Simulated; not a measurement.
# The vacancy V_La in LaOF (R-3m) at charge −3

How does the lattice of LaOF (R-3m) respond to V_La at charge −3, and which states lie at the filling edge? The model is a cell of 36 host atoms with 1 La taken out.

Method: plane-wave PAW DFT, PBEsol; relaxation and single points of a defect supercell at fixed charge in a uniform background.

## (1) The starting structure

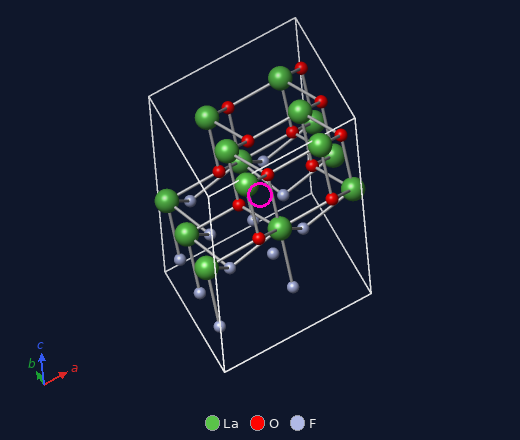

Start, viewed slightly off an axis; lanthanum green, oxygen red, fluorine light blue. A ring marks the centre wherever it is empty. Bonds to atoms that aren't drawn are left out. Some periodic images of atoms are drawn too.

The cell holds 35 atoms: 11 La, 12 O and 12 F. Its edges and angles: a = 8.026 Å, b = 12.040 Å, c = 7.079 Å, α = 73.5°, β = 73.5°, γ = 60.0°. It derives from LaOF (space group R-3m). Nearest the centre at fractional (0.371, 0.581, 0.775): O9 at 2.38 Å, O26 at 2.40 Å, O14 at 2.40 Å, O8 at 2.40 Å, F34 at 2.56 Å, F28 at 2.56 Å, F16 at 2.56 Å, F11 at 2.59 Å. The cell carries charge −3.

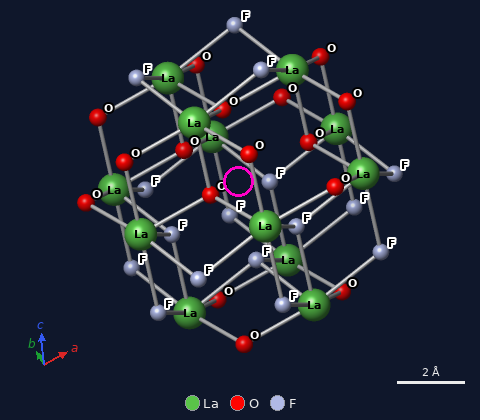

The atoms within 5 Å of the centre. A ring marks the centre wherever it is empty.

Known beforehand: the electronic dielectric constant, (3.78, 3.78, 3.47), and the static one, (15.02, 15.02, 13.46), computed on the host (DFPT, PBEsol).

The cell's shortest repeat is 7.1 Å.

## (2) Relaxing the atoms, PBEsol

Each atom starts 0.05 Å or so off its site in a random direction. Forces are taken at one point at (¼, ¼, ¼). The cell holds 3 electrons more than the neutral one, with a uniform background that keeps it neutral on the whole.

Input file qm3.relax/input.yaml:

```yaml
crystal:
  lattice:
    - [-4.01323028, 6.95111876, 0.0]
    - [-12.03969085, 0.0, 0.0]
    - [-2.00661514, 1.15851979, 6.68937331]
  atoms:
    - { symbol: La, position: [0.12912111, 0.08608074, 0.22527337] }
    - { symbol: La, position: [0.37087889, 0.2472526, 0.77472663] }
    - { symbol: O, position: [0.1884472, 0.12563147, 0.86931681] }
    - { symbol: O, position: [0.3115528, 0.20770187, 0.13068319] }
    - { symbol: F, position: [0.06449263, 0.04299509, 0.6130442] }
    - { symbol: F, position: [0.43550737, 0.29033824, 0.3869558] }
    - { symbol: La, position: [0.12912111, 0.41941407, 0.22527337] }
    - { symbol: O, position: [0.1884472, 0.4589648, 0.86931681] }
    - { symbol: O, position: [0.3115528, 0.5410352, 0.13068319] }
    - { symbol: F, position: [0.06449263, 0.37632842, 0.6130442] }
    - { symbol: F, position: [0.43550737, 0.62367158, 0.3869558] }
    - { symbol: La, position: [0.12912111, 0.7527474, 0.22527337] }
    - { symbol: La, position: [0.37087889, 0.91391926, 0.77472663] }
    - { symbol: O, position: [0.1884472, 0.79229813, 0.86931681] }
    - { symbol: O, position: [0.3115528, 0.87436853, 0.13068319] }
    - { symbol: F, position: [0.06449263, 0.70966176, 0.6130442] }
    - { symbol: F, position: [0.43550737, 0.95700491, 0.3869558] }
    - { symbol: La, position: [0.62912111, 0.08608074, 0.22527337] }
    - { symbol: La, position: [0.87087889, 0.2472526, 0.77472663] }
    - { symbol: O, position: [0.6884472, 0.12563147, 0.86931681] }
    - { symbol: O, position: [0.8115528, 0.20770187, 0.13068319] }
    - { symbol: F, position: [0.56449263, 0.04299509, 0.6130442] }
    - { symbol: F, position: [0.93550737, 0.29033824, 0.3869558] }
    - { symbol: La, position: [0.62912111, 0.41941407, 0.22527337] }
    - { symbol: La, position: [0.87087889, 0.58058593, 0.77472663] }
    - { symbol: O, position: [0.6884472, 0.4589648, 0.86931681] }
    - { symbol: O, position: [0.8115528, 0.5410352, 0.13068319] }
    - { symbol: F, position: [0.56449263, 0.37632842, 0.6130442] }
    - { symbol: F, position: [0.93550737, 0.62367158, 0.3869558] }
    - { symbol: La, position: [0.62912111, 0.7527474, 0.22527337] }
    - { symbol: La, position: [0.87087889, 0.91391926, 0.77472663] }
    - { symbol: O, position: [0.6884472, 0.79229813, 0.86931681] }
    - { symbol: O, position: [0.8115528, 0.87436853, 0.13068319] }
    - { symbol: F, position: [0.56449263, 0.70966176, 0.6130442] }
    - { symbol: F, position: [0.93550737, 0.95700491, 0.3869558] }
  host:
    repeats: [2, 3, 1]
    atoms:
      - { symbol: La, position: [0.25824221, 0.25824221, 0.22527337] }
      - { symbol: La, position: [0.74175779, 0.74175779, 0.77472663] }
      - { symbol: O, position: [0.3768944, 0.3768944, 0.86931681] }
      - { symbol: O, position: [0.6231056, 0.6231056, 0.13068319] }
      - { symbol: F, position: [0.12898527, 0.12898527, 0.6130442] }
      - { symbol: F, position: [0.87101473, 0.87101473, 0.3869558] }
total_charge: -3
basis:
  ecutwfc: 420
  xc_grid: 2
hamiltonian:
  xc: pbesol
kpoints:
  mp_grid: { grid: [1, 1, 1], shift: [0.25, 0.25, 0.25] }
scf:
  occupations: { method: fixed }
  max_iter: 80
output:
  forces: true
  charged_corrections:
    epsilon: [3.78, 3.78, 3.47]
    static_epsilon: [15.02, 15.02, 13.46]
    defect_position: [0.370951, 0.580634, 0.774294]
relax:
  f_tol: 0.02
  max_steps: 80
  random_displacement: { amplitude: 0.05, seed: 7794 }
checkpoint:
  write: "../qm3.relax.run"
  compress: false
  write_wavefunctions: true
  write_every: 100000
```

On the command line:

```console
$ dft run input.yaml --threads 4 --pin off --max-ram 6594MiB --backend cpu --events-out ev --progress --plain --runs-dir out
```

Numbers of over 12 decimals in the logs are rounded to 6 here.

The program printed:

```text
[... repeated set-up lines and file paths are left out, and long positions are rounded to six places ...]
Engine: dft, aarch64-unknown-linux-gnu
Pseudopotentials: kind: paw
Pseudopotential: La, paw, valence charge 11, recommended cutoff 420 eV (normal), La.paw
Pseudopotential: O, paw, valence charge 6, recommended cutoff 420 eV (normal), O.paw
Pseudopotential: F, paw, valence charge 7, recommended cutoff 420 eV (normal), F.paw
Functional definition: PBEsol
  exchange = pbesol_x
  correlation = pbesol_c
Crystal: 35 atoms, lattice volume = 559.829 Å³
Basis set: ecut = 420 eV, 10937 PW (Γ), exchange–correlation on 108×162×96 points (8 copies of the dense FFT grid, shifted against one another)
Bands: 175, of which v1, the nominal top of the filled ones, is band 140 counted from 1 (139 counted from 0)
Symmetry: 1 space group operations
k-points: 1
Non-local potential: La, projectors of the file, l = 0: 3, l = 1: 2, l = 2: 2, l = 3: 3
Non-local potential: O, projectors of the file, l = 0: 2, l = 1: 2, l = 2: 1
Non-local potential: F, projectors of the file, l = 0: 2, l = 1: 2, l = 2: 1
PAW form: soft (Blöchl's): semilocal exchange-correlation on the pseudo side does not see the compensation charge
PAW frozen core: La, regenerated for the run's functional, and the local potential with it (the file was generated under x = pbe(κ = 0.804, μ = 0.219515), c = pbe(β = 0.066725))
PAW frozen core: O, regenerated for the run's functional, and the local potential with it (the file was generated under x = pbe(κ = 0.804, μ = 0.219515), c = pbe(β = 0.066725))
PAW frozen core: F, regenerated for the run's functional, and the local potential with it (the file was generated under x = pbe(κ = 0.804, μ = 0.219515), c = pbe(β = 0.066725))
PAW one-centre angular grid: La, 590 points (default); XC on 64 Gauss nodes
PAW one-centre angular grid: O, 110 points (default); XC on 64 Gauss nodes
PAW one-centre angular grid: F, 110 points (default); XC on 64 Gauss nodes
Initial density: superposition of atomic densities (neutral atoms scaled as one to the charged cell's electrons: chi_scale 0, normalization atom), corrected by the library's trained network
Initial wavefunctions: pseudopotential atomic-orbital guess
Functional: x = pbesol(κ = 0.804, μ = 0.123457), c = pbesol(β = 0.046)
SCF iter   1: F=—  HF=-84148.423608 eV  |F-HF|=—  |Δ(HF+E_count)|=         —  Δρ=4.19e-2  dr2=8.61e0  ethr=1.77e-3  ⟨swp⟩=5.0  Hψ=611  notcnv=0  defer=32
preconditioner: auto → Resta (q_TF=auto, 2.431 Å⁻¹)  ε∞=4.8  [insulator: Δε(μ)=3.845 eV  Ē_g=12.896 eV  n_scr=134 (ndim 8)  ℏωp=25.2 eV  f_vac=0.092  ε∞_Penn≈4.8]
SCF iter   2: F=—  HF=-84146.362712 eV  |F-HF|=—  |Δ(HF+E_count)|=    2.06e0  Δρ=1.34e-2  dr2=8.47e-1  ethr=1.77e-3  ⟨swp⟩=3.0  Hψ=324  notcnv=0  defer=32
SCF iter   3: F=—  HF=-84146.190447 eV  |F-HF|=—  |Δ(HF+E_count)|=   1.72e-1  Δρ=4.66e-3  dr2=2.85e-1  ethr=3.03e-4  ⟨swp⟩=3.0  Hψ=261  notcnv=0  defer=33
SCF iter   4: F=—  HF=-84146.136251 eV  |F-HF|=—  |Δ(HF+E_count)|=   5.42e-2  Δρ=4.80e-3  dr2=1.13e-1  ethr=1.02e-4  ⟨swp⟩=5.0  Hψ=228  notcnv=0  defer=33
SCF iter   5: F=—  HF=-84146.111513 eV  |F-HF|=—  |Δ(HF+E_count)|=   2.47e-2  Δρ=9.42e-4  dr2=7.08e-3  ethr=4.04e-5  ⟨swp⟩=3.0  Hψ=300  notcnv=0  defer=33
SCF iter   6: F=—  HF=-84146.114341 eV  |F-HF|=—  |Δ(HF+E_count)|=   2.83e-3  Δρ=8.31e-4  dr2=3.63e-3  ethr=2.53e-6  ⟨swp⟩=4.0  Hψ=278  notcnv=0  defer=33
SCF iter   7: F=—  HF=-84146.114189 eV  |F-HF|=—  |Δ(HF+E_count)|=   1.51e-4  Δρ=2.00e-4  dr2=2.33e-4  ethr=1.30e-6  ⟨swp⟩=3.0  Hψ=287  notcnv=0  defer=33
SCF iter   8: F=—  HF=-84146.114520 eV  |F-HF|=—  |Δ(HF+E_count)|=   3.30e-4  Δρ=1.45e-4  dr2=1.02e-4  ethr=8.33e-8  ⟨swp⟩=2.0  Hψ=286  notcnv=0  defer=33
SCF iter   9: F=—  HF=-84146.114544 eV  |F-HF|=—  |Δ(HF+E_count)|=   2.44e-5  Δρ=5.07e-5  dr2=1.43e-5  ethr=3.64e-8  ⟨swp⟩=2.0  Hψ=273  notcnv=0  defer=33
SCF iter  10: F=-84146.114558 eV  HF=-84146.114556 eV  |F-HF|=2.58e-6  |Δ(HF+E_count)|=   1.14e-5  Δρ=2.12e-5  dr2=2.72e-6  ethr=3.57e-9  ⟨swp⟩=5.0  Hψ=592  notcnv=0
SCF 1 converged in 10 iterations: F = -84146.114558 eV  dr2 = 2.72e-6
  greatest PAW one-centre occupation: 0.973 electrons in one spin orbital (limit 2), on the La atom at site 29 (counted from 0), in its partial waves of l = 0
relax step   1: F+E_penalty+E_count = -84146.11455823 eV  Δ(F+E_penalty+E_count) = +0.000e0 eV  max|allowed force component| = 2.543e0 eV/Å  Δτ_max = 0.0000 Å  (10 SCF iters, dr2 threshold 1.00e-5 eV, accepted)
[... the SCF cycles and remarks between the steps are left out from here to the last step ...]
relax step   2: F+E_penalty+E_count = -84148.09158680 eV  Δ(F+E_penalty+E_count) = -1.977e0 eV  max|allowed force component| = 1.309e0 eV/Å  Δτ_max = 0.1949 Å  (8 SCF iters, dr2 threshold 1.00e-4 eV, accepted)
relax step   3: F+E_penalty+E_count = -84148.57182905 eV  Δ(F+E_penalty+E_count) = -4.802e-1 eV  max|allowed force component| = 4.011e-1 eV/Å  Δτ_max = 0.1804 Å  (8 SCF iters, dr2 threshold 1.00e-4 eV, accepted)
relax step   4: F+E_penalty+E_count = -84148.66290104 eV  Δ(F+E_penalty+E_count) = -9.107e-2 eV  max|allowed force component| = 1.175e-1 eV/Å  Δτ_max = 0.0700 Å  (6 SCF iters, dr2 threshold 1.51e-5 eV, accepted)
relax step   5: F+E_penalty+E_count = -84148.67111986 eV  Δ(F+E_penalty+E_count) = -8.219e-3 eV  max|allowed force component| = 2.447e-2 eV/Å  Δτ_max = 0.0241 Å  (7 SCF iters, dr2 threshold 1.18e-6 eV, accepted)
SCF iter   1: F=—  HF=-84148.671325 eV  |F-HF|=—  |Δ(HF+E_count)|=         —  Δρ=3.92e-4  dr2=5.58e-4  ethr=1.99e-6  ⟨swp⟩=5.0  Hψ=367  notcnv=0  defer=33
SCF iter   2: F=—  HF=-84148.671162 eV  |F-HF|=—  |Δ(HF+E_count)|=   1.63e-4  Δρ=1.78e-4  dr2=1.29e-4  ethr=1.99e-7  ⟨swp⟩=2.0  Hψ=218  notcnv=0  defer=33
SCF iter   3: F=—  HF=-84148.671129 eV  |F-HF|=—  |Δ(HF+E_count)|=   3.31e-5  Δρ=5.31e-5  dr2=1.34e-5  ethr=4.59e-8  ⟨swp⟩=2.0  Hψ=274  notcnv=0  defer=32
SCF iter   4: F=—  HF=-84148.671538 eV  |F-HF|=—  |Δ(HF+E_count)|=   4.09e-4  Δρ=2.07e-5  dr2=2.08e-6  ethr=4.80e-9  ⟨swp⟩=2.0  Hψ=275  notcnv=0  defer=29
SCF iter   5: F=—  HF=-84148.671538 eV  |F-HF|=—  |Δ(HF+E_count)|=   8.20e-8  Δρ=5.66e-6  dr2=2.37e-7  ethr=7.42e-10  ⟨swp⟩=2.0  Hψ=253  notcnv=0  defer=29
SCF iter   6: F=-84148.671538 eV  HF=-84148.671538 eV  |F-HF|=2.45e-8  |Δ(HF+E_count)|=   5.46e-8  Δρ=3.56e-6  dr2=5.94e-8  ethr=3.57e-11  ⟨swp⟩=4.0  Hψ=588  notcnv=0
SCF 6 converged in 6 iterations: F = -84148.671538 eV  dr2 = 5.94e-8
relax step   6: F+E_penalty+E_count = -84148.67153825 eV  Δ(F+E_penalty+E_count) = -4.184e-4 eV  max|allowed force component| = 8.586e-3 eV/Å  Δτ_max = 0.0051 Å  (6 SCF iters, accepted)
NSCF: frozen V_eff on 1 k-points
the band table was solved once a step of the walk had ended and its energy, with any forces and stress, was formed, with the checks that follow a solve (1025 applications of the Hamiltonian). They found nothing against the state; [...]
SCF converged after 6 iterations
Free energy (F): -84148.671538 eV
Harris-Foulkes:  -84148.671538 eV  (|F-HF|=2.45e-8)
Internal energy: -84148.671538 eV  (E = F + TS)
E sigma→0 (E₀):  -84148.671538 eV
Fermi energy:    7.482116 eV
--- Per-component energies (eV) ---
  E_band       = -658.018676
  E_kinetic    = 6752.469456
  E_local      = -15693.991720  (includes V_loc(G=0)·N_el)
  E_nonlocal   = 2553.356793
  E_hartree    = 5848.463515
  E_xc         = -3383.840131
  E_vxc        = -4015.931537  (∫ρ·V_xc dr)
  E_paw        = -62782.351039  (= ΣΔE_a)
  E_vpaw       = -1950.907703  (= ΣTr[D̂ρ^β])
  E_aug_tail   = 0.053449  (compensation charges beyond the density's cutoff)
  E_ewald      = -17445.629232
  E_core_change = 2.797371  (= ΣΔE_core)
  E_smearing   = -0.000000  (= −TS)
  E_closure    = 0.000000  (closes the sum)
  E_deformation_potential = -53.081002  (in the stress; not in F)
  Σ components = -84148.671538   (vs F -84148.671538, Δ=0.00e0)
--- Forces (eV/Å), atoms counted from 1 ---
  atom   1  La    -0.00280804    -0.00309065    -0.00319400
  atom   2  La     0.00494746     0.00309885     0.00159157
  atom   3  O      0.00175624    -0.00060249     0.00053296
  atom   4  O     -0.00218842    -0.00134869    -0.00112213
  atom   5  F      0.00131812    -0.00164287     0.00193860
  atom   6  F      0.00083962    -0.00101416    -0.00018694
  atom   7  La     0.00330175    -0.00063456     0.00090136
  atom   8  O     -0.00015748     0.00006825     0.00118902
  atom   9  O      0.00068409    -0.00034640    -0.00858390
  atom  10  F     -0.00060088     0.00149394    -0.00150600
  atom  11  F     -0.00074921     0.00023396     0.00188428
  atom  12  La    -0.00240312     0.00220603    -0.00161006
  atom  13  La    -0.00378386     0.00438009     0.00125124
  atom  14  O     -0.00014428    -0.00262240     0.00384063
  atom  15  O      0.00174839     0.00007541    -0.00100003
  atom  16  F      0.00138898    -0.00057143     0.00259717
  atom  17  F     -0.00170906    -0.00055712    -0.00258508
  atom  18  La    -0.00364534    -0.00087899    -0.00032528
  atom  19  La     0.00161522    -0.00013582     0.00075316
  atom  20  O      0.00212619    -0.00010534     0.00146907
  atom  21  O      0.00005221    -0.00085606    -0.00110964
  atom  22  F      0.00051418     0.00084470     0.00155203
  atom  23  F     -0.00113429    -0.00138269    -0.00263732
  atom  24  La     0.00066208     0.00313905    -0.00006364
  atom  25  La    -0.00068049    -0.00522999     0.00381129
  atom  26  O     -0.00413282     0.00246387     0.00306744
  atom  27  O      0.00145782     0.00420391    -0.00456877
  atom  28  F      0.00044919     0.00078821     0.00048882
  atom  29  F      0.00121898     0.00138460    -0.00042931
  atom  30  La     0.00169198    -0.00079993    -0.00104788
  atom  31  La    -0.00160174    -0.00509032     0.00200580
  atom  32  O     -0.00124041     0.00180235     0.00203642
  atom  33  O      0.00073465     0.00134410    -0.00102531
  atom  34  F      0.00016722     0.00075545     0.00312256
  atom  35  F      0.00026139    -0.00138474    -0.00297084
  max |Σ_I F_I| component: 6.73e-5 eV/Å
--- Charged-cell corrections in eV (Makov–Payne, q = -3.000 e, ε = [15.020, 15.020, 13.460]) ---
  F (periodic)     = -84148.671538  (uncorrected; the corrections below are reported, never added to it)
  E_corr1          = +1.494107  (monopole, q²α_M/2ε̄L, of the cell on which ε is isotropic)
  F Makov-Payne    = -84147.177431  (F + E_corr1; no measured alignment; for a localised charge, not one spread in a band: unchecked)
  no potential alignment in this run, which stands beside a crystal: run the host's input off dft write-host-input, and read the two finished runs by dft place-levels (neither reads a slab, a wire or a sheet, whose cell leaves a vacuum)
--- Band table (eV) ---
  k-point 0: bands = ["-22.2700", "-22.1696", "-22.1175", "-22.1087", [... 167 left out ...] "12.9248", "12.9329", "12.9401", "12.9542"]
--- Relaxed structure (6 steps of the walk, 6 accepted, 0 SCFs on fresh bases) ---
  F+E_penalty+E_count = -84148.67153825 eV   max|allowed force component| = 8.586e-3 eV/Å
  atoms:
    - { symbol: La, position: [0.127377, 0.089177, 0.221351] }
    - { symbol: La, position: [0.370662, 0.250935, 0.769555] }
    - { symbol: O, position: [0.187324, 0.127242, 0.865803] }
    - { symbol: O, position: [0.318883, 0.202878, 0.128443] }
    - { symbol: F, position: [0.062106, 0.048120, 0.603605] }
    - { symbol: F, position: [0.438265, 0.283323, 0.382626] }
    - { symbol: La, position: [0.133342, 0.422768, 0.211858] }
    - { symbol: O, position: [0.169422, 0.443669, 0.873071] }
    - { symbol: O, position: [0.304440, 0.536624, 0.167465] }
    - { symbol: F, position: [0.070641, 0.371989, 0.595817] }
    - { symbol: F, position: [0.440267, 0.629165, 0.365820] }
    - { symbol: La, position: [0.134763, 0.747784, 0.227869] }
    - { symbol: La, position: [0.369084, 0.911653, 0.779216] }
    - { symbol: O, position: [0.165083, 0.819219, 0.884946] }
    - { symbol: O, position: [0.311028, 0.879316, 0.137687] }
    - { symbol: F, position: [0.035245, 0.723247, 0.601334] }
    - { symbol: F, position: [0.427650, 0.963620, 0.390365] }
    - { symbol: La, position: [0.631667, 0.084073, 0.224154] }
    - { symbol: La, position: [0.865469, 0.252945, 0.772320] }
    - { symbol: O, position: [0.690596, 0.122645, 0.871161] }
    - { symbol: O, position: [0.811151, 0.204387, 0.131461] }
    - { symbol: F, position: [0.567730, 0.040970, 0.611317] }
    - { symbol: F, position: [0.940364, 0.291520, 0.376331] }
    - { symbol: La, position: [0.623194, 0.425509, 0.219730] }
    - { symbol: La, position: [0.870638, 0.580610, 0.774311] }
    - { symbol: O, position: [0.725735, 0.445081, 0.878211] }
    - { symbol: O, position: [0.808786, 0.546932, 0.134766] }
    - { symbol: F, position: [0.583760, 0.356411, 0.597068] }
    - { symbol: F, position: [0.932654, 0.621224, 0.386545] }
    - { symbol: La, position: [0.625147, 0.751878, 0.235930] }
    - { symbol: La, position: [0.875848, 0.909308, 0.779579] }
    - { symbol: O, position: [0.683427, 0.794694, 0.879124] }
    - { symbol: O, position: [0.806088, 0.873351, 0.141046] }
    - { symbol: F, position: [0.575290, 0.723803, 0.605322] }
    - { symbol: F, position: [0.934968, 0.961455, 0.386398] }
```

It took 34 s on 4 threads of Arm Neoverse V1, shared host; peak memory 0.92 GiB; 2.1 min of CPU time.

(Continued in part 2 of 2.)

[Logs are printed without paths, hosts, clocks, repeated set-up lines and the standing remarks that a program may print on its own settings, such as how far it seeks lower states.]

[Hosts, paths, dates, database ids (printed as entryN), source tags and the programs' standing remarks are cut or masked in the printed files.]

[A defect's name tells the site on which it was built; relaxed atoms can leave that site.]

[For some hosts the program warned that the k-mesh of the response run may be too coarse for force constants and the static dielectric constant; such warnings are not shown here.]
